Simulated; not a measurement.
# CsFe2As2 (001): surface energy and levels, part 2 of 3

This session takes CsFe2As2 and sets out to compute energy, relaxation and work function or band edges of the (001) face.

DFT LDA, scalar-relativistic, plane waves, PAW. The steps go on from the part before.

**4. Single point on the unrelaxed (001) slab**

A dipole layer in the vacuum cancels the field that periodic copies would set up if the slab's two faces differ.

File input.yaml:

```yaml
crystal:
  lattice:
    - [3.671682475, 0.0, 0.0]
    - [0.0, 3.671682475, 0.0]
    - [0.0, 0.0, 27.5481111255]
  atoms:
    - { symbol: As, position: [0.5, 0.5, 0.2722509709] }
    - { symbol: Fe, position: [0.5, 0.0, 0.3215345959], spin: 0.75 }
    - { symbol: Fe, position: [0.0, 0.5, 0.3215345959], spin: 0.75 }
    - { symbol: As, position: [0.0, 0.0, 0.3708182208] }
    - { symbol: Cs, position: [0.5, 0.5, 0.4569394069] }
    - { symbol: As, position: [0.0, 0.0, 0.5430605931] }
    - { symbol: Fe, position: [0.0, 0.5, 0.592344218], spin: 0.75 }
    - { symbol: Fe, position: [0.5, 0.0, 0.592344218], spin: 0.75 }
    - { symbol: As, position: [0.5, 0.5, 0.641627843] }
    - { symbol: Cs, position: [0.0, 0.0, 0.7277490291] }
basis:
  ecutwfc: 420
kpoints:
  mp_grid: { grid: [10, 10, 1] }
hamiltonian:
  xc: lda
scf:
  occupations: { method: gaussian, width: 0.1 }
output:
  forces: true
  stress: true
  eigenvalues: true
  populations: true
  write_density: true
  write_potential: true
  elf: true
  volumetric_format: npy
magnetization:
  spin_polarized: true
efield:
  axis: 3
  dipole_correction: true
```

Run with:

```bash
$ dft run input.yaml --threads 2 --pin off --max-ram 5120MiB --backend cpu --events-out ev --progress --plain --runs-dir out
```

The program printed:

```text
Warning: RAYON_NUM_THREADS=2 ignored (pool sized by the plan → 2); use --threads N
Engine: dft, aarch64-unknown-linux-gnu
Pseudopotentials: kind: paw
Pseudopotential: As, paw, valence charge 15, recommended cutoff 420 eV (normal), As.paw
Pseudopotential: Fe, paw, valence charge 16, recommended cutoff 420 eV (normal), Fe.paw
Pseudopotential: Cs, paw, valence charge 9, recommended cutoff 420 eV (normal), Cs.paw
Functional definition: SPW92
  exchange = slater_x
  correlation = pw_c
Crystal: 10 atoms, lattice volume = 371.383 Å³
Basis set: ecut = 420 eV, 7277 PW (Γ)
Bands: 87, of which v1, the nominal top of the filled ones, is band 71 counted from 1 (70 counted from 0)
Symmetry: 8 space group operations
k-points: 21 of 100
Non-local potential: As, projectors of the file, l = 0: 2, l = 1: 2, l = 2: 3, l = 3: 1
Non-local potential: Fe, projectors of the file, l = 0: 3, l = 1: 2, l = 2: 3, l = 3: 1
Non-local potential: Cs, projectors of the file, l = 0: 3, l = 1: 2, l = 2: 2, l = 3: 2
PAW form: soft (Blöchl's): semilocal exchange-correlation on the pseudo side does not see the compensation charge
PAW frozen core: As, regenerated for the run's functional, and the local potential with it (the file was generated under x = pbe(κ = 0.804, μ = 0.2195149727645171), c = pbe(β = 0.06672455060314922))
PAW frozen core: Fe, regenerated for the run's functional, and the local potential with it (the file was generated under x = pbe(κ = 0.804, μ = 0.2195149727645171), c = pbe(β = 0.06672455060314922))
PAW frozen core: Cs, regenerated for the run's functional, and the local potential with it (the file was generated under x = pbe(κ = 0.804, μ = 0.2195149727645171), c = pbe(β = 0.06672455060314922))
PAW one-centre angular grid: As, 590 points (default); XC on 64 Gauss nodes
PAW one-centre angular grid: Fe, 590 points (default); XC on 64 Gauss nodes
PAW one-centre angular grid: Cs, 194 points (default); XC on 64 Gauss nodes
Initial density: superposition of atomic densities (neutral atoms: chi_scale 0, normalization atom)
Starting moments: Σ|m| = 3 μB on 4 of 10 sites
Initial wavefunctions: pseudopotential atomic-orbital guess
Functional: x = slater, c = lda
SCF iter   1: F=—  HF=-47784.525306 eV  |F-HF|=—  |Δ(HF+E_count)|=         —  Δρ=2.19e-2 (↑1.88e-2 ↓2.19e-2)  dr2=1.45e1  dr2_m=2.81e-1  M=2.716 μB ∫|m|=3.169 μB  β_m=1.00  ethr=3.10e-3  p=0.000 e·Å  D=2.61e-7 V/Å  ΔV_dip=-0.00 eV  dr2_dipole=2.25e0  V_vac-E_F(+/−)=7.00/7.00 eV  ⟨swp⟩=8.5  Hψ=16059  notcnv=0  defer=44
Mixer restart at iter 1: flushing history
efield: sawtooth ramp at fractional position 0.9500 (placed from the atoms, in the widest stretch of the axis that holds none; the zero of the levels goes with the place), width 0.1000; the density the first Hamiltonian is built on has a dipole p = 0.000 e·Å; the dipole correction subtracts the counter field D = 2.61e-7 V/Å, which shifts the + side's vacuum level by -0.00 eV against the − side's; the planar-averaged density in the ramp window peaks in size at 3.2e-5 e/Å³
preconditioner: auto → LDOS  [metal: Δε(μ)=0.008 eV  Ē_g=8.614 eV  σ=0.100 eV  W_gap=0.04  n_scr=72 (ndim 8)  ℏωp=16.1 eV  f_vac=0.434  D(μ)=9.53/eV (n_scr^D=62)]
spin=Collinear: LDOS preconditioning applied to the charge; magnetization (m = ρ↑ − ρ↓) channel mixes plain (no charge-response kernel on spin).
SCF iter   2: F=—  HF=-47783.797630 eV  |F-HF|=—  |Δ(HF+E_count)|=   7.28e-1  Δρ=1.67e-2 (↑8.05e-3 ↓1.67e-2)  dr2=1.99e0  dr2_m=2.19e-1  M=3.363 μB ∫|m|=4.001 μB  β_m=0.34  ethr=3.10e-3  p=0.305 e·Å  D=1.49e-1 V/Å  ΔV_dip=-4.10 eV  dr2_dipole=7.78e-1  V_vac-E_F(+/−)=2.09/6.18 eV  ⟨swp⟩=3.2  Hψ=5997  notcnv=0  defer=310
density mixer auto → msr1: a metal under ldos (density of states about μ 1.64 of a free-electron gas's, 72 screened modes)
SCF iter   3: F=—  HF=-47785.243307 eV  |F-HF|=—  |Δ(HF+E_count)|=    1.45e0  Δρ=1.21e-2 (↑5.20e-3 ↓1.21e-2)  dr2=6.81e-1  dr2_m=1.06e-1  M=3.322 μB ∫|m|=4.018 μB  β_m=0.49  ethr=1.40e-3  p=0.254 e·Å  D=1.24e-1 V/Å  ΔV_dip=-3.41 eV  dr2_dipole=1.04e-1  V_vac-E_F(+/−)=2.20/5.61 eV  ⟨swp⟩=2.8  Hψ=5136  notcnv=0  defer=308
SCF iter   4: F=—  HF=-47786.611894 eV  |F-HF|=—  |Δ(HF+E_count)|=    1.37e0  Δρ=4.23e-3 (↑3.87e-3 ↓4.23e-3)  dr2=2.06e-1  dr2_m=6.13e-3  M=3.134 μB ∫|m|=3.906 μB  β_m=0.55  ethr=4.79e-4  p=0.210 e·Å  D=1.02e-1 V/Å  ΔV_dip=-2.82 eV  dr2_dipole=2.13e-3  V_vac-E_F(+/−)=2.27/5.09 eV  ⟨swp⟩=3.2  Hψ=5923  notcnv=0  defer=308
SCF iter   5: F=—  HF=-47786.735991 eV  |F-HF|=—  |Δ(HF+E_count)|=         —  Δρ=1.49e-3 (↑1.49e-3 ↓1.47e-3)  dr2=9.32e-3  dr2_m=5.07e-3  M=3.003 μB ∫|m|=3.800 μB  β_m=0.55  ethr=1.45e-4  p=0.206 e·Å  D=1.00e-1 V/Å  ΔV_dip=-2.77 eV  dr2_dipole=2.15e-5  V_vac-E_F(+/−)=2.29/5.06 eV  ⟨swp⟩=1.8  Hψ=4394  notcnv=0  defer=296
SCF iter   6: F=—  HF=-47786.774777 eV  |F-HF|=—  |Δ(HF+E_count)|=   3.88e-2  Δρ=1.74e-3 (↑1.74e-3 ↓9.36e-4)  dr2=1.26e-2  dr2_m=5.25e-3  M=2.937 μB ∫|m|=3.722 μB  β_m=0.55  ethr=6.56e-6  p=0.202 e·Å  D=9.82e-2 V/Å  ΔV_dip=-2.71 eV  dr2_dipole=8.68e-3  V_vac-E_F(+/−)=2.34/5.05 eV  ⟨swp⟩=2.8  Hψ=6940  notcnv=0  defer=297
SCF iter   7: F=—  HF=-47786.790012 eV  |F-HF|=—  |Δ(HF+E_count)|=   1.52e-2  Δρ=6.41e-4 (↑5.49e-4 ↓6.41e-4)  dr2=1.56e-1  dr2_m=3.00e-4  M=2.995 μB ∫|m|=3.774 μB  β_m=0.43  ethr=6.56e-6  p=0.216 e·Å  D=1.05e-1 V/Å  ΔV_dip=-2.90 eV  dr2_dipole=1.51e-1  V_vac-E_F(+/−)=2.18/5.09 eV  ⟨swp⟩=2.1  Hψ=4913  notcnv=0  defer=299  recentre
SCF iter   8: F=—  HF=-47786.779549 eV  |F-HF|=—  |Δ(HF+E_count)|=   1.05e-2  Δρ=1.10e-3 (↑7.60e-4 ↓1.10e-3)  dr2=4.86e-2  dr2_m=2.65e-3  M=2.874 μB ∫|m|=3.648 μB  β_m=0.55  ethr=6.56e-6  p=0.195 e·Å  D=9.51e-2 V/Å  ΔV_dip=-2.62 eV  dr2_dipole=4.51e-2  V_vac-E_F(+/−)=2.43/5.05 eV  ⟨swp⟩=2.1  Hψ=4886  notcnv=0  defer=296
SCF iter   9: F=—  HF=-47786.786474 eV  |F-HF|=—  |Δ(HF+E_count)|=   6.93e-3  Δρ=1.85e-4 (↑1.85e-4 ↓1.64e-4)  dr2=1.00e-2  dr2_m=3.27e-5  M=2.925 μB ∫|m|=3.688 μB  β_m=0.67  ethr=6.56e-6  p=0.205 e·Å  D=9.98e-2 V/Å  ΔV_dip=-2.75 eV  dr2_dipole=1.04e-2  V_vac-E_F(+/−)=2.32/5.07 eV  ⟨swp⟩=2.0  Hψ=4786  notcnv=0  defer=299
[... 33 lines left out ...]
SCF iter  30: F=-47786.786701 eV  HF=-47786.786701 eV  |F-HF|=6.96e-9  |Δ(HF+E_count)|=  1.09e-10  Δρ=4.21e-7 (↑9.14e-8 ↓4.21e-7)  dr2=5.43e-9  dr2_m=9.54e-11  M=2.899 μB ∫|m|=3.657 μB  β_m=1.00  ethr=1.00e-12  p=0.199 e·Å  D=9.69e-2 V/Å  ΔV_dip=-2.67 eV  dr2_dipole=1.65e-9  V_vac-E_F(+/−)=2.39/5.07 eV  ⟨swp⟩=4.1  Hψ=14216  notcnv=0  κ⁻¹=5.4e-7(r=5)
iter 31 met the thresholds in force, and the SCF goes on: an eigenvalue changes by 10.05 meV, over its tolerance of 1.00 meV (output.eigenvalues, Limitations)
SCF iter  31: F=-47786.786701 eV  HF=-47786.786701 eV  |F-HF|=4.59e-9  |Δ(HF+E_count)|=  7.28e-11  Δρ=3.46e-7 (↑7.78e-8 ↓3.46e-7)  dr2=3.53e-9  dr2_m=6.25e-11  M=2.899 μB ∫|m|=3.657 μB  β_m=1.00  ethr=1.00e-12  p=0.199 e·Å  D=9.69e-2 V/Å  ΔV_dip=-2.67 eV  dr2_dipole=1.08e-9  V_vac-E_F(+/−)=2.39/5.07 eV  ⟨swp⟩=3.0  Hψ=11815  notcnv=0  κ⁻¹=3.1e-7(r=6)
iter 32 met the thresholds in force, and the SCF goes on: an eigenvalue changes by 7.97 meV, over its tolerance of 1.00 meV (output.eigenvalues, Limitations)
SCF iter  32: F=-47786.786701 eV  HF=-47786.786701 eV  |F-HF|=3.09e-9  |Δ(HF+E_count)|=  5.09e-11  Δρ=2.83e-7 (↑6.35e-8 ↓2.83e-7)  dr2=2.34e-9  dr2_m=4.23e-11  M=2.899 μB ∫|m|=3.657 μB  β_m=1.00  ethr=1.00e-12  p=0.199 e·Å  D=9.69e-2 V/Å  ΔV_dip=-2.67 eV  dr2_dipole=6.88e-10  V_vac-E_F(+/−)=2.39/5.07 eV  ⟨swp⟩=3.1  Hψ=11717  notcnv=0  κ⁻¹=7.4e-8(r=7)
iter 33 met the thresholds in force, and the SCF goes on: an eigenvalue changes by 6.54 meV, over its tolerance of 1.00 meV (output.eigenvalues, Limitations)
SCF iter  33: F=-47786.786701 eV  HF=-47786.786701 eV  |F-HF|=2.16e-9  |Δ(HF+E_count)|=  1.46e-11  Δρ=2.31e-7 (↑4.99e-8 ↓2.31e-7)  dr2=1.57e-9  dr2_m=2.86e-11  M=2.899 μB ∫|m|=3.657 μB  β_m=1.00  ethr=1.00e-12  p=0.199 e·Å  D=9.69e-2 V/Å  ΔV_dip=-2.67 eV  dr2_dipole=4.63e-10  V_vac-E_F(+/−)=2.39/5.07 eV  ⟨swp⟩=3.1  Hψ=11190  notcnv=0  κ⁻¹=5.2e-8(r=8)
iter 34 met the thresholds in force, and the SCF goes on: an eigenvalue changes by 6.10 meV, over its tolerance of 1.00 meV (output.eigenvalues, Limitations)
SCF iter  34: F=-47786.786701 eV  HF=-47786.786701 eV  |F-HF|=1.75e-9  |Δ(HF+E_count)|=  3.64e-11  Δρ=2.17e-7 (↑4.66e-8 ↓2.17e-7)  dr2=1.38e-9  dr2_m=2.54e-11  M=2.899 μB ∫|m|=3.657 μB  β_m=1.00  ethr=1.00e-12  p=0.199 e·Å  D=9.69e-2 V/Å  ΔV_dip=-2.67 eV  dr2_dipole=4.02e-10  V_vac-E_F(+/−)=2.39/5.07 eV  ⟨swp⟩=2.1  Hψ=8466  notcnv=0  κ⁻¹=2.8e-8(r=8)
SCF iter  35: F=-47786.786701 eV  HF=-47786.786701 eV  |F-HF|=1.31e-10  |Δ(HF+E_count)|=  8.73e-11  Δρ=1.31e-8 (↑3.82e-9 ↓1.31e-8)  dr2=1.60e-12  dr2_m=1.78e-13  M=2.899 μB ∫|m|=3.657 μB  ethr=1.00e-12  p=0.199 e·Å  D=9.69e-2 V/Å  ΔV_dip=-2.67 eV  dr2_dipole=4.34e-14  V_vac-E_F(+/−)=2.39/5.07 eV  ⟨swp⟩=4.0  Hψ=12170  notcnv=0
WARN: efield: at this solve's end the planar-averaged density reaches 2.06e-4 e/Å³ inside the ramp window [0.9137, 0.0863] (bound 1e-5 e/Å³), and -2.30e-5 e/Å³ on another of its planes; the window's nearer edge stands 5.12 Å from this solve's nearest atom along the axis. Its work functions, free energy, forces, stress, dipole, levels and responses can be off, and this figure does not tell by how much. The cell may have no vacuum along `efield.axis`. A short vacuum, a low `basis.ecutwfc` or `basis.ecutrho_ratio` and negative occupations (`scf.occupations.method`) can put density there. See the manual's quickstart, § The vacuum guard
SCF 1 converged in 35 iterations: F = -47786.786701 eV  dr2 = 1.60e-12
WARN: The output density's exchange-correlation potential varies sharply where the density is thin. Do not read a vacuum level from v_tot or v_xc, or from such a field of the output density. On a cell that repeats whose density bears no net charge and no dipole along the vacuum's axis use v_es (v_loc + v_h of the components); under efield.dipole_correction with no amplitude use v_es + v_field, which holds any external_charges[].barrier, or the levels of the report's work_function block, which leave it out; under a non-zero efield.amplitude the vacuum is tilted and has no level; on a cell that repeats and bears such a dipole with no correction it is tilted too, and efield.dipole_correction with no amplitude gives each side of its ramp a level where efield: is served; in a cell that repeats whose density bears a net charge (total_charge, or a fill off its count) it is curved and has none; of a slab under crystal.periodic whose density bears no net charge use v_es, which has a level on each side, short of where the two are joined; of another it falls or rises all the way out and has none; of a slab beside external_charges read slab_vacuum_level instead, which it has where they leave it neutral. The grid or the basis barely resolves most such structure, and the values can differ between equally converged runs; as a rule a tighter scf.convergence.dr2_threshold does not remove it. Where the density itself ripples (under the LDA too) a higher basis.ecutwfc lessens it. The files hold the spikes' plane waves up to the density's cutoff. Files: v_tot_of_output_density and the like, and their columns of v_z.tsv (output.write_potential); v_xc_of_output_density and the like, and their columns of v_comp_z.tsv (output.write_potential_components). Measured: with its Gaussian average of σ = 0.25 Å subtracted twice, the exchange-correlation potential is over 0.1 eV at 79 of the grid points where the equally averaged density (valence and model cores) is under 1e-3 e/Å³, and 0.184 eV at the most among them, at an averaged density of 1.0e-5 e/Å³. The input density's (outcome.potential() and, of a run that writes arrays, v_tot and v_xc) is over 0.1 eV, so measured, at 79 points of its own thin density, 0.184 eV at the most. See output.write_potential in the manual, Limitations
SCF converged after 35 iterations
an eigenvalue changed by more than its tolerance at an iteration that met the thresholds in force, so the SCF went on 9 times, its first undamped step at iteration 25: the last check found none over its tolerance
Magnetization: 2.8990 μB (72.4495 up, 69.5505 down)
Absolute magnetization: 3.6534 μB (∫|ρ↑−ρ↓|, with the PAW one-centre terms)
Spin contamination: 0.0711 ħ² per cell (⟨S²⟩ above its minimum at these occupations)
Per-site moments (μB) at R_I (Å): [(-0.04692011317927082, 0.9418724599676916), (0.8598462668712566, 0.9418724592920105), (0.859846266871256, 0.9418724592920105), (-0.044892405091538974, 0.9418724592920105), (-0.01295500630358898, 1.4507612973713966), (-0.03496630143182016, 0.9418724592920105), (0.6426608718476817, 0.9418724592920105), (0.642660871847681, 0.9418724592920105), (-0.030716948805846613, 0.9418724599676922), (0.009257063922949315, 1.4507612973713961)]
Free energy (F): -47786.786701 eV
Harris-Foulkes:  -47786.786701 eV  (|F-HF|=1.31e-10)
Internal energy: -47786.736356 eV  (E = F + TS)
E sigma→0 (E₀):  -47786.761529 eV
Entropy (-TS):   -0.050345 eV (-5.034 meV/atom)
Fermi energy:    4.720226 eV
Dipole field:    D = 0.096926 V/Å  (p = 0.198931 e·Å, saw-weighted, corrected)
Work function:   Φ+ = 2.3943 eV (in doubt: plateau slope 2.8e-2 eV/Å)   Φ− = 5.0699 eV
Levels:          The Fermi level and band energies are counted from a zero that moves with the ramp; work functions are not
Vacuum region:   at the solve's end the planar-averaged density reaches 2.06e-4 e/Å³ inside the ramp window [0.9137, 0.0863] (bound 1e-5 e/Å³), and -2.30e-5 e/Å³ on another of its planes
--- Per-component energies (eV) ---
  E_band       = -3082.982013
  E_kinetic    = 2135.242078
  E_local      = -176844.407735  (includes V_loc(G=0)·N_el)
  E_nonlocal   = -1709.529153
  E_hartree    = 87425.963282
  E_xc         = -1139.370198
  E_vxc        = -1190.227966  (∫ρ·V_xc dr)
  E_paw        = -22044.181682  (= ΣΔE_a)
  E_vpaw       = -335.826865  (= ΣTr[D̂ρ^β])
  E_aug_tail   = 0.003313  (compensation charges beyond the density's cutoff)
  E_efield     = 0.009641  (sawtooth field / dipole correction)
  E_vefield    = 9.838240  (∫n·V_field dr)
  E_ewald      = 64379.085922
  E_core_change = 10.448175  (= ΣΔE_core)
  E_smearing   = -0.050345  (= −TS)
  E_closure    = -0.000000  (closes the sum)
  Σ components = -47786.786701   (vs F -47786.786701, Δ=0.00e0)
--- Forces (eV/Å), atoms counted from 1 ---
  atom   1  As    -0.00000000     0.00000000     0.01823399
  atom   2  Fe    -0.00000000     0.00000000    -0.10189895
  atom   3  Fe     0.00000000     0.00000000    -0.10189895
  atom   4  As     0.00000000     0.00000000     0.19241351
  atom   5  Cs     0.00000000     0.00000000    -0.00990811
  atom   6  As     0.00000000     0.00000000     0.08868649
  atom   7  Fe     0.00000000     0.00000000     0.10704213
  atom   8  Fe     0.00000000     0.00000000     0.10704213
  atom   9  As    -0.00000000     0.00000000     0.25276639
  atom  10  Cs    -0.00000000     0.00000000    -0.55280752
  max |Σ_I F_I| component: 3.29e-4 eV/Å
--- Stress (GPa, compression-positive) ---
       -0.161700       0.000000       0.000000
        0.000000      -0.161700       0.000000
        0.000000       0.000000      -0.695894
  P = ⅓ Tr σ = -0.3398 GPa (-3.398 kbar)
--- Band table (eV; the first three rows and the last of 42) ---
  k-point 0 ↑: bands = ["-81.6430", "-81.6050", "-81.4889", "-81.4507", "-48.2657", "-48.2657", "-48.1037", "-48.1037", "-48.0954", "-48.0954", "-47.9693", "-47.9334", "-47.9334", "-47.9305", "-47.8651", "-47.8260", "-30.6503", "-30.6387", "-30.6387", "-30.6313", "-30.6176", "-30.5160", "-30.4977", "-30.4977", "-30.4968", "-30.4937", "-30.4758", "-30.4746", "-30.4725", "-30.4725", "-30.4489", "-30.4215", "-30.4166", "-30.4166", "-30.4028", "-30.4011", "-19.1479", "-17.7010", "-7.9237", "-7.6454", "-6.7857", "-6.2192", "-5.5005", "-4.9668", "-4.9668", "-4.1376", "-3.5683", "-3.5683", "-0.0425", "0.1676", "0.4254", "0.6606", "1.2012", "1.2012", "1.2442", "1.2442", "1.7570", "1.8617", "2.7273", "2.7273", "2.8143", "2.8143", "3.6319", "3.8724", "3.9013", "4.0632", "4.4135", "4.5594", "4.6011", "4.9892", "4.9892", "4.9956", "5.0775", "5.0775", "5.3364", "5.4799", "5.8742", "5.9317", "6.7438", "7.0091", "7.3158", "7.8123", "7.8123", "8.2738", "8.2738", "8.4471", "8.9319"]
[... 3 lines left out ...]
--- Löwdin populations: 10 sites ---
  site symbol       q [e]    m [muB]
     0     As     15.1152    -0.1063
     1     Fe     15.6688     0.9144
     2     Fe     15.6688     0.9144
     3     As     15.4312    -0.1050
     4     Cs      8.1877    -0.0081
     5     As     15.4190    -0.0838
     6     Fe     15.6941     0.6806
     7     Fe     15.6941     0.6806
     8     As     15.5349    -0.0595
     9     Cs      8.2808     0.0817
  spilling = 0.009194 (of n_electrons = 142.000000)
```

It took 8.3 min on 2 threads of Arm Neoverse V1, shared host; peak memory 1.3 GiB.

Read from this run: work function 2.39 eV (top face), 5.07 eV (bottom face); dipole along +c 0.199 e·Å per cell. The log marks the vacuum level as in doubt, so these levels are not sound.

Per atom:

| atom | moment in the atom's sphere (μB) | Löwdin electrons |
| --- | --- | --- |
| As1 | -0.05 | 15.12 |
| Fe2 | 0.86 | 15.67 |
| Fe3 | 0.86 | 15.67 |
| As4 | -0.04 | 15.43 |
| Cs5 | -0.01 | 8.19 |
| As6 | -0.03 | 15.42 |
| Fe7 | 0.64 | 15.69 |
| Fe8 | 0.64 | 15.69 |
| As9 | -0.03 | 15.53 |
| Cs10 | 0.01 | 8.28 |

The Löwdin counts miss 1.31 of the 142 electrons, which the atomic orbitals do not span, so they are no charges.

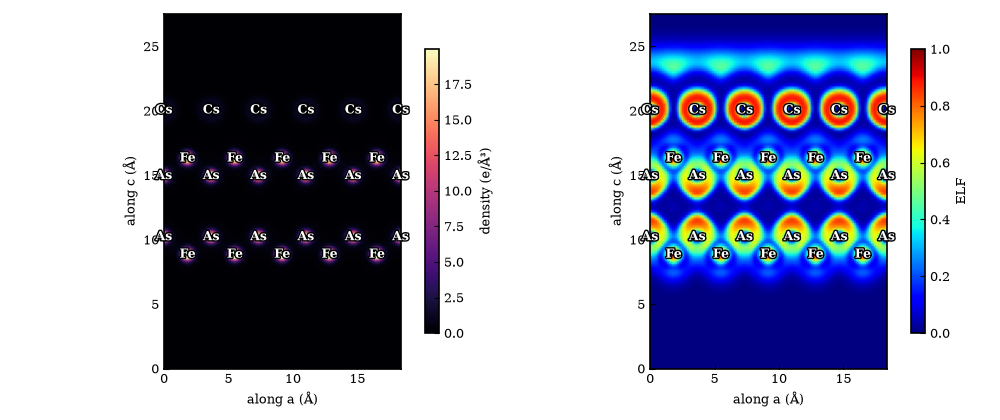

Density (left) and ELF (right) in a lattice plane of the grid's cell (edges 3.67 and 27.55 Å, at 0.000 of the third edge), which holds Fe and As and Cs. Only atoms in the plane are labelled; the density scale stops at 19.97 e/Å³. Both are smooth fields of the valence electrons: close to the nuclei they are not physical.

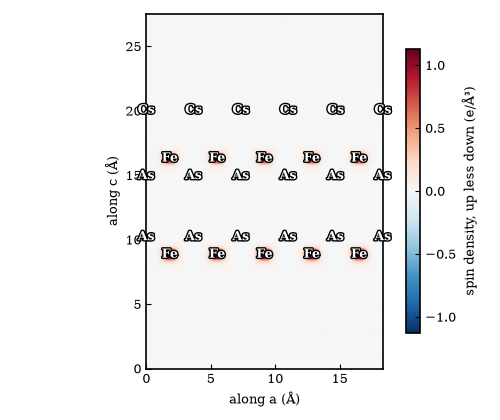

Spin density in a lattice plane of the grid's cell (edges 3.67 and 27.55 Å, at 0.000 of the third edge), which holds Fe and As and Cs.

The highest ELF values outside the cores: 0.87 beside As, off the lines to its neighbours, 1.3 Å from As.

[end of part 2 of 3]
